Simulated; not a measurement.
# C2H8GeO: one molecule under many settings, part 2 of 2

Gaussian basis; the settings change from run to run.

## 6. r2SCAN0/6-31G

Set apart from the defaults: multiplicity 3, density fitting with def2-universal-jkfit, D4 dispersion.

in.yaml reads:

```yaml
crystal:
  periodic: [false, false, false]
  atoms:
    - {symbol: C, position_ang: [-0.963535, 1.000713, 0.053625]}
    - {symbol: C, position_ang: [-0.180867, -0.221622, 0.488366]}
    - {symbol: O, position_ang: [0.691177, 0.060871, 1.571587]}
    - {symbol: Ge, position_ang: [0.968741, -0.931168, -0.954543]}
    - {symbol: H, position_ang: [-1.630277, 0.767825, -0.780784]}
    - {symbol: H, position_ang: [-1.585758, 1.375405, 0.875410]}
    - {symbol: H, position_ang: [-0.293324, 1.807179, -0.253815]}
    - {symbol: H, position_ang: [-0.882877, -1.022163, 0.763970]}
    - {symbol: H, position_ang: [0.172760, 0.441880, 2.287360]}
    - {symbol: H, position_ang: [1.942662, 0.166848, -1.413154]}
    - {symbol: H, position_ang: [0.083221, -1.347271, -2.145017]}
    - {symbol: H, position_ang: [1.755179, -2.153597, -0.458901]}
basis:
  gaussian: {orbitals: 6-31G, fitting: {mean_field: def2-universal-jkfit}}
magnetization: {spin_polarized: true, initial_magnetization: 2}
hamiltonian: {xc: {name: r2SCAN0}, dispersion: d4}
```

Launch:

```console
$ dft run in.yaml --threads 4 --pin off --events-out ev --progress --plain --max-ram 10444MiB
```

Log (excerpt; [...] marks lines left out):

```text
Functional definition: r2SCAN0
  name "r2SCAN0"
  cite "Bursch, Neugebauer, Ehlert & Grimme, J. Chem. Phys. 156, 134105 (2022) doi:10.1063/5.0086040"
  cite "Furness, Kaplan, Ning, Perdew & Sun, J. Phys. Chem. Lett. 11, 8208 (2020) doi:10.1021/acs.jpclett.0c02405"
  cite "Furness, Kaplan, Ning, Perdew & Sun, J. Phys. Chem. Lett. 11, 9248 (2020) doi:10.1021/acs.jpclett.0c03077"
  parent r2scan
[...]
637 factors; integrals over basis functions are off by at most 7.7e-2 eV
[...]
mean field -60747.00805458 eV, -2232.4113702050 hartree, gradient 3.0e-5 eV, S^2 2.004888; 4 other end points of the search recorded, 0 dependent functions left out
reference -60747.00806682 eV, -2232.4113706546 hartree; 31, 29 occupied and 41, 43 virtual orbitals, 637 factors
Total energy: -60747.07039650 eV, -2232.4136612282 hartree
```

Wall time 2.6 s (4 threads of Intel Xeon Platinum 8488C, shared host); peak memory 0.28 GiB.

⟨S²⟩ 2.005.

## 7. r2SCAN50/def2-SVPD

Set apart from the defaults: D4 dispersion, high accuracy.

in.yaml, as its differences from that of step 6:

```diff
@@ -16,4 +16,5 @@
 basis:
-  gaussian: {orbitals: 6-31G, fitting: {mean_field: def2-universal-jkfit}}
-magnetization: {spin_polarized: true, initial_magnetization: 2}
-hamiltonian: {xc: {name: r2SCAN0}, dispersion: d4}
+  gaussian: {orbitals: def2-SVPD}
+hamiltonian: {xc: {name: r2SCAN50}, dispersion: d4}
+accuracy: high
+output: {forces: true}
```

Launched as before.

Log (excerpt; [...] marks lines left out):

```text
Functional definition: r2SCAN50
  name "r2SCAN50"
  cite "Bursch, Neugebauer, Ehlert & Grimme, J. Chem. Phys. 156, 134105 (2022) doi:10.1063/5.0086040"
  cite "Furness, Kaplan, Ning, Perdew & Sun, J. Phys. Chem. Lett. 11, 8208 (2020) doi:10.1021/acs.jpclett.0c02405"
  cite "Furness, Kaplan, Ning, Perdew & Sun, J. Phys. Chem. Lett. 11, 9248 (2020) doi:10.1021/acs.jpclett.0c03077"
  parent r2scan
[...]
3338 factors; integrals over basis functions are off by at most 4.7e-9 eV
[...]
mean field -60754.91061078 eV, -2232.7017837888 hartree, gradient 8.8e-9 eV, S^2 0.000000; 0 other end points of the search recorded, 0 dependent functions left out
[...]
reference -60754.91061145 eV, -2232.7017838133 hartree; 30, 30 occupied and 135, 135 virtual orbitals, 3338 factors
Total energy: -60754.97984286 eV, -2232.7043280206 hartree
[...]
Atom 2 at     0.691177     0.060871     1.571587 Å, force    -0.848151     0.162454     0.025518 eV/Å
Atom 3 at     0.968741    -0.931168    -0.954543 Å, force    -0.003242     0.009282     0.029818 eV/Å
Atom 4 at    -1.630277     0.767825    -0.780784 Å, force     0.052814    -0.006540     0.065164 eV/Å
Atom 5 at    -1.585758     1.375405     0.875410 Å, force     0.053533    -0.034926    -0.068775 eV/Å
Atom 6 at    -0.293324     1.807179    -0.253815 Å, force    -0.039896    -0.066277     0.023754 eV/Å
Atom 7 at    -0.882877    -1.022163     0.763970 Å, force     0.086839     0.090295     0.019462 eV/Å
Atom 8 at     0.172760     0.441880     2.287360 Å, force     0.417868    -0.246811    -0.410656 eV/Å
Atom 9 at     1.942662     0.166848    -1.413154 Å, force    -0.146503    -0.154197     0.072331 eV/Å
Atom 10 at     0.083221    -1.347271    -2.145017 Å, force     0.116774     0.062746     0.173110 eV/Å
Atom 11 at     1.755179    -2.153597    -0.458901 Å, force    -0.122596     0.183479    -0.063473 eV/Å
Dipole moment:    -0.400050     0.116086     0.079712 e Å
```

Wall time 9.5 s (4 threads of Intel Xeon Platinum 8488C, shared host); peak memory 1 GiB.

Largest force 0.864 eV/Å, dipole 2.04 D.

## 8. wB97/STO-3G

Options: the search for lower states set to full.

in.yaml, as its differences from that of step 7:

```diff
@@ -16,5 +16,5 @@
 basis:
-  gaussian: {orbitals: def2-SVPD}
-hamiltonian: {xc: {name: r2SCAN50}, dispersion: d4}
-accuracy: high
+  gaussian: {orbitals: STO-3G}
+hamiltonian: {xc: {name: wB97}}
+scf: {lower_state_search: full}
 output: {forces: true}
```

Launched as before.

Log (excerpt; [...] marks lines left out):

```text
Functional definition: wB97
  name "wB97"
  cite "Chai & Head-Gordon, J. Chem. Phys. 128, 084106 (2008) doi:10.1063/1.2834918"
  cite "Becke, J. Chem. Phys. 107, 8554 (1997) doi:10.1063/1.475007"
[...]
  # The coefficients of nought are those of the uniform gas.
[...]
      + integral(e_c_pw_opposite_spin*poly(b97_u_opposite, 1, cos1, cos2, cos3, cos4))
510 factors; integrals over basis functions are off by at most 4.2e-5 eV
218 factors; integrals over basis functions are off by at most 2.2e-6 eV
[...]
mean field -60066.81777358 eV, -2207.4148384277 hartree, gradient 4.4e-5 eV, S^2 0.000000; 0 other end points of the search recorded, 0 dependent functions left out
[...]
reference -60066.81776683 eV, -2207.4148381795 hartree; 30, 30 occupied and 11, 11 virtual orbitals, 510 factors
Total energy: -60066.81776683 eV, -2207.4148381795 hartree
[...]
Atom 2 at     0.691177     0.060871     1.571587 Å, force     3.807338    -1.054026    -1.015820 eV/Å
Atom 3 at     0.968741    -0.931168    -0.954543 Å, force     0.595785    -0.379775    -0.972094 eV/Å
Atom 4 at    -1.630277     0.767825    -0.780784 Å, force    -0.106791    -0.021657    -0.187401 eV/Å
Atom 5 at    -1.585758     1.375405     0.875410 Å, force    -0.074628     0.077792     0.122178 eV/Å
Atom 6 at    -0.293324     1.807179    -0.253815 Å, force     0.123200     0.165508    -0.077581 eV/Å
Atom 7 at    -0.882877    -1.022163     0.763970 Å, force    -0.602893    -0.259948     0.080487 eV/Å
Atom 8 at     0.172760     0.441880     2.287360 Å, force    -2.413419     1.245248     2.080185 eV/Å
Atom 9 at     1.942662     0.166848    -1.413154 Å, force    -1.504962    -1.686617     0.707620 eV/Å
Atom 10 at     0.083221    -1.347271    -2.145017 Å, force     1.372774     0.649372     1.857705 eV/Å
Atom 11 at     1.755179    -2.153597    -0.458901 Å, force    -1.228124     1.886224    -0.742445 eV/Å
Dipole moment:    -0.260565     0.049929     0.006135 e Å
```

Run time: 1.2 s. Hardware: 4 threads of Intel Xeon Platinum 8488C, shared host.

Largest force 4.079 eV/Å, dipole 1.27 D.

## 9. wB97/def2-TZVPD

in.yaml, as its differences from that of step 8:

```diff
@@ -16,5 +16,4 @@
 basis:
-  gaussian: {orbitals: STO-3G}
+  gaussian: {orbitals: def2-TZVPD}
 hamiltonian: {xc: {name: wB97}}
-scf: {lower_state_search: full}
 output: {forces: true}
```

Same command.

Log (excerpt; [...] marks lines left out):

```text
Functional definition: wB97
  name "wB97"
  cite "Chai & Head-Gordon, J. Chem. Phys. 128, 084106 (2008) doi:10.1063/1.2834918"
  cite "Becke, J. Chem. Phys. 107, 8554 (1997) doi:10.1063/1.475007"
[...]
  # The coefficients of nought are those of the uniform gas.
[...]
      + integral(e_c_pw_opposite_spin*poly(b97_u_opposite, 1, cos1, cos2, cos3, cos4))
1313 factors; their error is unknown
630 factors; integrals over basis functions are off by at most 1.9e-5 eV
[...]
mean field -60774.49272813 eV, -2233.4214133279 hartree, gradient 2.3e-5 eV, S^2 0.000000; 0 other end points of the search recorded, 0 dependent functions left out
[...]
reference -60774.49271460 eV, -2233.4214128308 hartree; 30, 30 occupied and 210, 210 virtual orbitals, 1313 factors
Total energy: -60774.49271460 eV, -2233.4214128308 hartree
[...]
Atom 2 at     0.691177     0.060871     1.571587 Å, force     0.095477     0.073459     0.216182 eV/Å
Atom 3 at     0.968741    -0.931168    -0.954543 Å, force    -0.021978     0.016618     0.026944 eV/Å
Atom 4 at    -1.630277     0.767825    -0.780784 Å, force    -0.008477    -0.023670    -0.020546 eV/Å
Atom 5 at    -1.585758     1.375405     0.875410 Å, force    -0.001600     0.006621     0.003962 eV/Å
Atom 6 at    -0.293324     1.807179    -0.253815 Å, force     0.035919     0.017562    -0.012200 eV/Å
Atom 7 at    -0.882877    -1.022163     0.763970 Å, force    -0.008301     0.010379     0.047603 eV/Å
Atom 8 at     0.172760     0.441880     2.287360 Å, force     0.034428     0.014738     0.060821 eV/Å
Atom 9 at     1.942662     0.166848    -1.413154 Å, force    -0.062688    -0.057057     0.035318 eV/Å
Atom 10 at     0.083221    -1.347271    -2.145017 Å, force     0.045424     0.027580     0.069449 eV/Å
Atom 11 at     1.755179    -2.153597    -0.458901 Å, force    -0.051872     0.081695    -0.025350 eV/Å
Dipole moment:    -0.390366     0.110608     0.080892 e Å
```

It took 5.5 s on 4 threads of Intel Xeon Platinum 8488C, shared host; peak memory 0.63 GiB.

Largest force 0.517 eV/Å, dipole 1.99 D.

## 10. revPBE/pcseg-2

Options: finite nuclei, high accuracy.

in.yaml, as its differences from that of step 9:

```diff
@@ -16,4 +16,5 @@
 basis:
-  gaussian: {orbitals: def2-TZVPD}
-hamiltonian: {xc: {name: wB97}}
+  gaussian: {orbitals: pcseg-2, nuclear_model: gaussian}
+hamiltonian: {xc: {name: revPBE}}
+accuracy: high
 output: {forces: true}
```

Launched as before.

Log (excerpt; [...] marks lines left out):

```text
Functional definition: revPBE
  name "revPBE"
  cite "Zhang & Yang, Phys. Rev. Lett. 80, 890 (1998) doi:10.1103/PhysRevLett.80.890"
  cite "Perdew, Burke & Ernzerhof, Phys. Rev. Lett. 77, 3865 (1996) doi:10.1103/PhysRevLett.77.3865"
[...]
4440 factors; integrals over basis functions are off by at most 8.4e-9 eV
[...]
mean field -60766.28592881 eV, -2233.1198190159 hartree, gradient 5.6e-8 eV, S^2 0.000000; 0 other end points of the search recorded, 0 dependent functions left out
[...]
reference -60766.28593507 eV, -2233.1198192459 hartree; 30, 30 occupied and 215, 215 virtual orbitals, 4440 factors
Total energy: -60766.28593507 eV, -2233.1198192459 hartree
Atom 0 at    -0.963535     1.000713     0.053625 Å, force    -0.139721     0.161103    -0.105216 eV/Å
Atom 1 at    -0.180867    -0.221622     0.488366 Å, force    -0.264406    -0.118322    -0.138553 eV/Å
Atom 2 at     0.691177     0.060871     1.571587 Å, force     0.739283    -0.066233     0.288052 eV/Å
Atom 3 at     0.968741    -0.931168    -0.954543 Å, force     0.143979    -0.123317    -0.200604 eV/Å
Atom 4 at    -1.630277     0.767825    -0.780784 Å, force    -0.165435    -0.023694    -0.179960 eV/Å
Atom 5 at    -1.585758     1.375405     0.875410 Å, force    -0.148185     0.095445     0.169534 eV/Å
Atom 6 at    -0.293324     1.807179    -0.253815 Å, force     0.118047     0.189751    -0.069209 eV/Å
Atom 7 at    -0.882877    -1.022163     0.763970 Å, force    -0.176423    -0.211758     0.040130 eV/Å
Atom 8 at     0.172760     0.441880     2.287360 Å, force    -0.241437     0.185786     0.361717 eV/Å
Atom 9 at     1.942662     0.166848    -1.413154 Å, force     0.126847     0.121763    -0.066115 eV/Å
Atom 10 at     0.083221    -1.347271    -2.145017 Å, force    -0.095508    -0.057011    -0.148966 eV/Å
Atom 11 at     1.755179    -2.153597    -0.458901 Å, force     0.102958    -0.153513     0.049190 eV/Å
Dipole moment:    -0.374495     0.118830     0.110704 e Å
```

It took 12 s on 4 threads of Intel Xeon Platinum 8488C, shared host; peak memory 1.6 GiB.

Largest force 0.796 eV/Å, dipole 1.96 D.

## 11. The runs in one table

```
             level  charge  multiplicity  geometry  functions  energy (eV)   time
    HF/aug-cc-pVDZ       0             1   relaxed        177   -60697.398  0.7 s
    wB97X-V/STO-3G       0             1    scaled         41   -60056.681  8.5 s
      SVWN5/STO-3G       0             1   relaxed         41   -59935.346  0.4 s
      wPBEh/6-31G*       0             1    shaken         96   -60742.349  1.5 s
     r2SCAN0/6-31G       0             3   relaxed         72   -60747.070  2.6 s
r2SCAN50/def2-SVPD       0             1   relaxed        165   -60754.980  9.5 s
       wB97/STO-3G       0             1   relaxed         41   -60066.818  1.2 s
   wB97/def2-TZVPD       0             1   relaxed        240   -60774.493  5.5 s
    revPBE/pcseg-2       0             1   relaxed        245   -60766.286   12 s
```

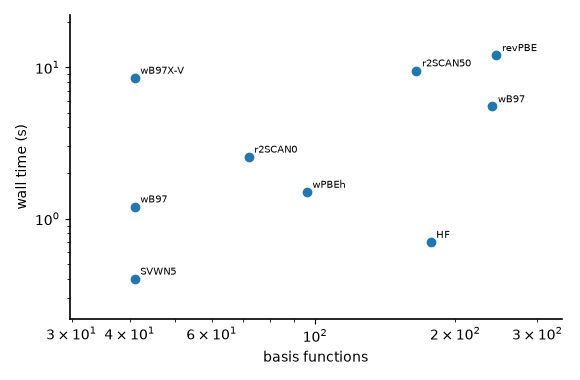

Wall time against the number of basis functions (shared host).

## 12. Outcome

This closing draws on all 2 parts.

```
                                         quantity                 value
                                             runs                     9
                                         quickest   SVWN5/STO-3G, 0.4 s
                                          slowest  revPBE/pcseg-2, 12 s
spread of total energies, same state and geometry              839.1 eV
                  dipole, same state and geometry        1.27 to 2.06 D
```

revPBE/pcseg-2 took 30 times as long as SVWN5/STO-3G. The jobs differ in tasks and options as well as level. Total energies at one charge and spin differ by 839 eV between levels, so only differences within one level mean anything. At the PBE0-D4/def2-TZVP geometry and in the same state, the sound runs without point charges leave forces up to 4.52 eV/Å (SVWN5/STO-3G), against 11.7 eV/Å where the atoms were moved. At that geometry and state the dipole changes by 62 % between the lowest and highest value.
